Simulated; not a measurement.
# Structure of KCrF₃

KCrF₃ (space group Pm3̄m, No. 221), a = 4.120 Å. This is the relaxed structure, by PBEsol.

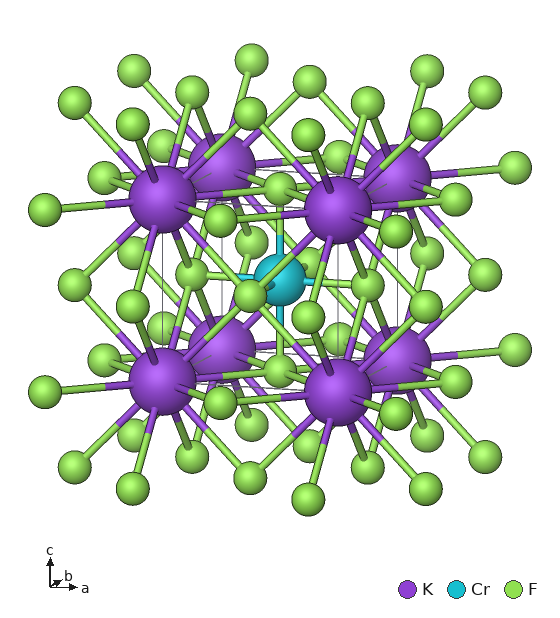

Atoms beyond the cell are drawn where they complete the neighbours of those inside.

Around each K lie twelve F, at the corners of a regular cuboctahedron, 2.91 Å away. Each Cr has six F neighbours, 2.06 Å away, at the corners of a regular octahedron. The KF₁₂ cuboctahedra share faces and corners with one another. The CrF₆ octahedra share corners with one another. Each F is bound to two Cr and four K. Taken together, the bonds run through the whole crystal in three dimensions.

The conventional cell holds 1 formula unit in 69.9 Å³, which makes a density of 3.52 g/cm³.

Measured cost: 2.9 min on 8 threads of Arm Neoverse V2, shared host (cell relaxation, PBEsol, spin-polarised, KCrF3, 10 atoms, k-mesh 6×6×6, cutoff 1278.9 eV).
